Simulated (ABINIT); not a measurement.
## Single-point calculation of InSb3 (part 1 of 4)

System: InSb3 (4 atoms in the cell).
Method: Kohn-Sham DFT of a periodic cell, PBE, SG15 NC PBE v1.2, no spin polarisation (ABINIT 10.8.3).

The structure derives from a Materials Project entry.

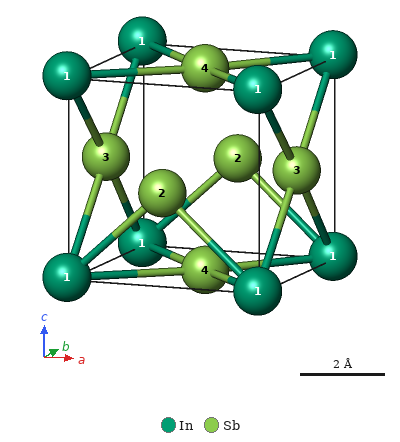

*The structure as given in the input (ball-and-stick view of the cell of the calculation, seen slightly off an axis; atoms are numbered from 1 in the order of the input). An atom can appear more than once, as a periodic image.*

### Input
```
pp_dirpath "./"
pseudos "In_ONCV_PBE-1.2.upf, Sb_ONCV_PBE-1.2.upf"

acell 4.9312631765 4.9312631765 4.9312631765 Angstrom
rprim
     1.0000000000     0.0000000000     0.0000000000
     0.0000000000     1.0000000000     0.0000000000
     0.0000000000     0.0000000000     1.0000000000
ntypat 2
znucl 49 51
natom 4
typat 1 2 2 2
xred
     0.9937133200     0.9944261300     0.0131932000
     0.4917333400     0.9998586800     0.4639533200
     0.9976650400     0.5023434200     0.5244985800
     0.5168883000     0.5033717600     0.9983548900
chkprim 0
chksymtnons 0
tolsym 1.0e-6

ecut 26.0

kptopt 1
ngkpt 4 4 4
nshiftk 1
shiftk 0.0 0.0 0.0

ixc 11

nband 35
occopt 3
tsmear 0.05 eV

nstep 100
tolvrs 1.0e-10

iomode 3
prtwf 0
prteig 0
prtebands 0
prtvol 2
prtden 1
prtvha 1
prtvclmb 1
prtpot 1
prtelf 1
```

Launch command:
```bash
abinit run.abi > log 2>&1
```

### Log
```
.Version 10.8.3 of ABINIT
 Symmetries : space group P1 (#  1); Bravais aP (primitive triclinic)
================================================================================
 Values of the parameters that define the memory need of the present run
     intxc =       0    ionmov =       0      iscf =       7    lmnmax =       6
     lnmax =       6     mgfft =      45  mpssoang =       3    mqgrid =    3001
     natom =       4  nloc_mem =       1    nspden =       1   nspinor =       1
    nsppol =       1      nsym =       1    n1xccc =       0    ntypat =       2
    occopt =       3   xclevel =       2
       mpw =        5142          nfft =       91125          nkpt =          36
================================================================================
================================================================================

--------------------------------------------------------------------------------
------------- Echo of variables that govern the present computation ------------
--------------------------------------------------------------------------------
 -outvars: echo values of preprocessed input variables --------
            acell      9.3187368584E+00  9.3187368584E+00  9.3187368584E+00 Bohr
              amu      1.14820000E+02  1.21753000E+02
          chkprim           0
      chksymtnons           0
             ecut      2.60000000E+01 Hartree
              ixc          11
         kptrlatt        4    0    0      0    4    0      0    0    4
          kptrlen      3.72749474E+01
            natom           4
            nband          35
            ngfft          45      45      45
             nkpt          36
            nstep         100
             nsym           1
           ntypat           2
           occopt           3
        prtebands           0
           prteig           0
           prtelf           1
           prtpot           1
         prtvclmb           1
           prtvha           1
           prtvol           2
            prtwf           0
          spgroup           1
           tolsym      1.00000000E-06
           tolvrs      1.00000000E-10
           tsmear      1.83746611E-03 Hartree
            typat      1  2  2  2
           xangst      4.9002619029E+00  4.9037769566E+00  6.5059141340E-02
                       2.4248665122E+00  4.9305662904E+00  2.2878759225E+00
                       4.9197488742E+00  2.4771876090E+00  2.5864405337E+00
                       2.5489122402E+00  2.4822586242E+00  4.9231507061E+00
            xcart      9.2601529417E+00  9.2667954305E+00  1.2294395912E-01
                       4.5823335999E+00  9.3174199345E+00  4.3234589036E+00
                       9.2969779805E+00  4.6812061435E+00  4.8876642496E+00
                       4.8167460529E+00  4.6907889734E+00  9.3034065112E+00
             xred      9.9371332000E-01  9.9442613000E-01  1.3193200000E-02
                       4.9173334000E-01  9.9985868000E-01  4.6395332000E-01
                       9.9766504000E-01  5.0234342000E-01  5.2449858000E-01
                       5.1688830000E-01  5.0337176000E-01  9.9835489000E-01
            znucl       49.00000   51.00000

================================================================================

 chkinp: Checking input parameters for consistency.

================================================================================
== DATASET  1 ==================================================================

--- !DatasetInfo
iteration_state: {dtset: 1, }
dimensions: {natom: 4, nkpt: 36, mband: 35, nsppol: 1, nspinor: 1, nspden: 1, mpw: 5142, }
cutoff_energies: {ecut:  26.0, pawecutdg:  -1.0, }
electrons: {nelect:   5.80000000E+01, charge:   0.00000000E+00, occopt:   3.00000000E+00, tsmear:   1.83746611E-03, }
meta: {optdriver: 0, ionmov: 0, optcell: 0, iscf: 7, paral_kgb: 0, }
...

 Exchange-correlation functional for the present dataset will be:
  GGA: Perdew-Burke-Ernzerhof functional - ixc=11
  J.P.Perdew, K.Burke, M.Ernzerhof, PRL 77, 3865 (1996)

 Real(R)+Recip(G) space primitive vectors, cartesian coordinates (Bohr,Bohr^-1):
 R(1)=  9.3187369  0.0000000  0.0000000  G(1)=  0.1073107  0.0000000  0.0000000
 R(2)=  0.0000000  9.3187369  0.0000000  G(2)=  0.0000000  0.1073107  0.0000000
 R(3)=  0.0000000  0.0000000  9.3187369  G(3)=  0.0000000  0.0000000  0.1073107
 Unit cell volume ucvol=  8.0922845E+02 bohr^3
 Angles (23,13,12)=  9.00000000E+01  9.00000000E+01  9.00000000E+01 degrees

 getcut: wavevector=  0.0000  0.0000  0.0000  ngfft=  45  45  45
         ecut(hartree)=     26.000   => boxcut(ratio)=   2.05705

--- Pseudopotential description ------------------------------------------------
- pspini: atom type   1  psp file is ./In_ONCV_PBE-1.2.upf
12 -101130 2 -1 602                           pspcod,pspxc,lmax,lloc,mmax
     nproj     2     2     2

- pspini: atom type   2  psp file is ./Sb_ONCV_PBE-1.2.upf
12 -101130 2 -1 602                           pspcod,pspxc,lmax,lloc,mmax
     nproj     2     2     2

   1.00773406E+04                                ecore*ucvol(ha*bohr**3)
--------------------------------------------------------------------------------

================================================================================

--- !BeginCycle
iteration_state: {dtset: 1, }
solver: {iscf: 7, nstep: 100, nline: 4, wfoptalg: 0, }
tolerances: {tolvrs: 1.00E-10, }
...

     iter   Etot(hartree)      deltaE(h)  residm     vres2
 ETOT  1  -263.61178224156    -2.636E+02 1.585E-01 1.187E+01
 ETOT  2  -263.86875318676    -2.570E-01 1.953E-02 1.792E+00
 ETOT  3  -263.86905642673    -3.032E-04 9.497E-04 8.935E-02
 ETOT  4  -263.86906988245    -1.346E-05 8.424E-04 1.995E-02
 ETOT  5  -263.86907374639    -3.864E-06 3.161E-04 4.580E-04
 ETOT  6  -263.86907380996    -6.357E-08 2.349E-04 1.157E-04
 ETOT  7  -263.86907383552    -2.556E-08 1.512E-04 1.856E-06
 ETOT  8  -263.86907383593    -4.065E-10 1.082E-04 7.865E-08
 ETOT  9  -263.86907383595    -1.774E-11 9.802E-05 8.025E-09
 ETOT 10  -263.86907383595    -5.343E-12 8.333E-05 1.278E-10
 ETOT 11  -263.86907383595    -1.705E-13 6.087E-05 3.206E-12

 At SCF step   11       vres2   =  3.21E-12 < tolvrs=  1.00E-10 =>converged.

 Compute ELF
--------------------------------------------------------------------------------

 Compute kinetic energy density

 Compute gradient of the electron density
 Electron Localization Function (ELF) [min:0;max:1]
)     Maximum=    5.7173E-01  at reduced coord.    0.4000    0.4889    0.0889
)     Minimum=    6.6213E-08  at reduced coord.    0.0000    0.0000    0.0222
   Integrated=    2.2459E+02

--------------------------------------------------------------------------------
 End of ELF section

 Cartesian components of stress tensor (hartree/bohr^3)
  sigma(1 1)=  9.22498638E-05  sigma(3 2)= -1.93449022E-06
  sigma(2 2)=  9.46738906E-05  sigma(3 1)=  4.79737627E-06
  sigma(3 3)=  1.03335591E-04  sigma(2 1)= -1.14416983E-06

--- !ResultsGS
iteration_state: {dtset: 1, }
comment   : Summary of ground state results
lattice_vectors:
- [  9.3187369,   0.0000000,   0.0000000, ]
- [  0.0000000,   9.3187369,   0.0000000, ]
- [  0.0000000,   0.0000000,   9.3187369, ]
lattice_lengths: [   9.31874,    9.31874,    9.31874, ]
lattice_angles: [ 90.000,  90.000,  90.000, ] # degrees, (23, 13, 12)
lattice_volume:   8.0922845E+02
convergence: {deltae: -1.705E-13, res2:  3.206E-12, residm:  6.087E-05, diffor: null, }
etotal    :  -2.63869074E+02
entropy   :   0.00000000E+00
fermie    :   2.08244457E-01
cartesian_stress_tensor: # hartree/bohr^3
- [  9.22498638E-05,  -1.14416983E-06,   4.79737627E-06, ]
- [ -1.14416983E-06,   9.46738906E-05,  -1.93449022E-06, ]
- [  4.79737627E-06,  -1.93449022E-06,   1.03335591E-04, ]
pressure_GPa:  -2.8466E+00
xred      :
- [  9.9371E-01,   9.9443E-01,   1.3193E-02, In]
- [  4.9173E-01,   9.9986E-01,   4.6395E-01, Sb]
- [  9.9767E-01,   5.0234E-01,   5.2450E-01, Sb]
- [  5.1689E-01,   5.0337E-01,   9.9835E-01, Sb]
cartesian_forces: # hartree/bohr
- [  1.40549513E-03,   8.28243548E-04,  -1.57824635E-03, ]
- [ -3.14893917E-03,   5.35643286E-04,  -1.78677178E-03, ]
- [  7.66581391E-04,  -6.53773914E-04,   4.33526588E-03, ]
- [  9.76862656E-04,  -7.10112919E-04,  -9.70247746E-04, ]
force_length_stats: {min:   1.54916161E-03, max:   4.45079741E-03, mean:   2.98244406E-03, }
...

 Integrated electronic density in atomic spheres:
 ------------------------------------------------
 Atom  Sphere_radius  Integrated_density
    1        2.00000          9.88229276
    2        2.00000         10.94994399
    3        2.00000         10.92221769
    4        2.00000         10.92483232
================================================================================

 ----iterations are completed or convergence reached----

 Mean square residual over all n,k,spin=   21.013E-08; max=  60.873E-06
   0.0000  0.0000  0.0000    1  7.35502E-07 kpt; spin; max resid(k); each band:
  1.31E-16 7.65E-17 7.43E-17 1.25E-16 1.15E-16 1.36E-16 5.02E-17 7.09E-17
  1.23E-16 4.77E-17 2.33E-17 1.42E-16 2.57E-17 1.10E-16 1.04E-16 1.30E-17
  1.91E-17 6.98E-18 6.70E-18 1.19E-17 1.36E-16 1.59E-16 1.09E-16 1.17E-16
  1.09E-16 9.83E-17 1.43E-16 1.51E-16 1.88E-16 1.71E-16 4.00E-16 2.33E-16
  1.53E-16 3.78E-07 7.36E-07
   0.2500  0.0000  0.0000    1  1.26697E-05 kpt; spin; max resid(k); each band:
  1.39E-16 9.40E-17 4.47E-17 1.31E-16 1.34E-16 1.34E-16 6.83E-17 5.24E-17
  1.01E-16 1.09E-16 3.94E-17 3.53E-17 1.42E-16 1.24E-16 1.05E-16 1.42E-17
  1.13E-17 1.10E-17 9.79E-18 7.89E-18 1.40E-16 1.18E-16 2.12E-16 8.99E-17
  1.48E-16 9.07E-17 2.78E-16 2.07E-16 1.62E-16 2.56E-16 2.86E-16 3.00E-16
  3.36E-16 1.93E-07 1.27E-05
   0.5000  0.0000  0.0000    1  2.30861E-06 kpt; spin; max resid(k); each band:
  1.41E-16 1.10E-16 3.72E-17 1.28E-16 1.47E-16 1.33E-16 1.28E-16 8.00E-17
  1.12E-16 4.59E-17 1.13E-16 6.42E-17 1.27E-16 1.49E-16 4.47E-17 1.19E-17
  1.67E-17 1.01E-17 6.88E-18 7.51E-18 1.76E-16 6.31E-17 2.18E-16 7.81E-17
  1.30E-16 1.97E-16 1.10E-16 9.60E-17 3.14E-16 7.33E-17 1.19E-16 9.80E-17
  3.56E-16 1.50E-14 2.31E-06
   0.0000  0.2500  0.0000    1  1.40708E-05 kpt; spin; max resid(k); each band:
  3.85E-17 1.15E-16 1.04E-16 1.27E-16 1.47E-16 1.12E-16 8.44E-17 4.00E-17
  1.02E-16 6.04E-17 1.39E-16 4.86E-17 1.02E-16 4.51E-17 7.93E-17 1.35E-17
  1.15E-17 8.09E-18 1.12E-17 8.73E-18 1.30E-16 1.58E-16 8.34E-17 1.25E-16
  1.27E-16 9.28E-17 2.20E-16 1.58E-16 1.53E-16 2.46E-16 3.60E-16 3.15E-16
  2.41E-16 2.65E-06 1.41E-05
   0.2500  0.2500  0.0000    1  2.18129E-15 kpt; spin; max resid(k); each band:
  9.54E-17 1.03E-16 6.04E-17 1.32E-16 1.33E-16 1.03E-16 9.68E-17 3.43E-17
  6.78E-17 1.27E-16 1.42E-16 9.93E-17 5.64E-17 6.96E-17 9.92E-17 1.26E-17
  1.14E-17 1.75E-17 8.25E-18 6.85E-18 1.35E-16 1.35E-16 1.39E-16 8.62E-17
  1.13E-16 1.75E-16 1.20E-16 2.17E-16 1.54E-16 2.61E-16 2.74E-16 2.94E-16
  2.07E-16 5.54E-16 2.18E-15
   0.5000  0.2500  0.0000    1  2.40641E-08 kpt; spin; max resid(k); each band:
  1.34E-16 8.65E-17 3.74E-17 1.35E-16 1.13E-16 1.05E-16 8.63E-17 8.75E-17
  1.15E-16 9.35E-17 5.44E-17 1.42E-16 8.67E-17 1.24E-16 7.13E-17 1.30E-17
  1.17E-17 1.62E-17 9.30E-18 6.35E-18 1.79E-16 6.89E-17 2.01E-16 7.33E-17
  1.43E-16 1.10E-16 1.14E-16 8.42E-17 2.17E-16 3.71E-16 2.16E-16 1.60E-16
  1.80E-16 1.33E-15 2.41E-08
  -0.2500  0.2500  0.0000    1  4.36104E-15 kpt; spin; max resid(k); each band:
  9.70E-17 1.09E-16 5.53E-17 1.33E-16 1.35E-16 9.46E-17 1.05E-16 3.08E-17
  6.73E-17 1.11E-16 1.41E-16 9.82E-17 5.06E-17 7.86E-17 1.05E-16 1.10E-17
  9.97E-18 1.33E-17 9.10E-18 6.62E-18 1.36E-16 1.31E-16 1.38E-16 1.21E-16
  1.04E-16 1.58E-16 1.44E-16 2.45E-16 1.69E-16 2.95E-16 2.76E-16 4.19E-16
  2.67E-16 4.91E-16 4.36E-15
   0.0000  0.5000  0.0000    1  1.91329E-06 kpt; spin; max resid(k); each band:
  1.98E-17 3.08E-17 1.02E-16 1.47E-16 1.23E-16 3.93E-17 1.32E-16 1.17E-16
  1.23E-16 1.24E-16 8.82E-17 1.20E-16 7.21E-17 1.68E-17 2.27E-17 9.50E-18
  1.36E-17 7.93E-18 7.35E-18 9.16E-18 8.28E-17 1.18E-16 7.16E-17 1.09E-16
  1.12E-16 6.26E-17 8.98E-17 5.06E-17 1.92E-16 1.41E-16 7.84E-17 2.31E-16
  1.51E-16 5.31E-15 1.91E-06
   0.2500  0.5000  0.0000    1  4.83766E-09 kpt; spin; max resid(k); each band:
  2.20E-17 3.48E-17 1.00E-16 1.31E-16 1.33E-16 5.75E-17 1.40E-16 1.21E-16
  1.12E-16 1.35E-16 7.80E-17 1.05E-16 1.69E-17 1.20E-16 5.35E-17 1.20E-17
  9.39E-18 9.91E-18 1.56E-17 6.67E-18 7.98E-17 1.16E-16 8.57E-17 9.11E-17
  1.43E-16 9.33E-17 1.91E-16 1.18E-16 2.11E-16 3.68E-16 1.61E-16 2.70E-16
  2.45E-16 1.33E-15 4.84E-09
   0.5000  0.5000  0.0000    1  9.61628E-07 kpt; spin; max resid(k); each band:
  2.53E-17 9.88E-17 5.97E-17 1.33E-16 1.22E-16 1.49E-16 3.29E-17 1.21E-16
  1.00E-16 1.37E-16 1.02E-16 5.50E-17 1.03E-16 1.22E-16 8.14E-17 1.13E-17
  1.14E-17 9.36E-18 1.59E-17 6.74E-18 8.71E-17 1.25E-16 9.65E-17 5.52E-17
  1.25E-16 1.16E-16 6.15E-17 7.94E-17 1.65E-16 2.00E-16 2.40E-16 1.23E-16
```

The PBE single point behind this (4 atoms in its input) took 4 min of wall time on one thread of Arm Neoverse V1. The host was shared with other jobs, which can slow a run.
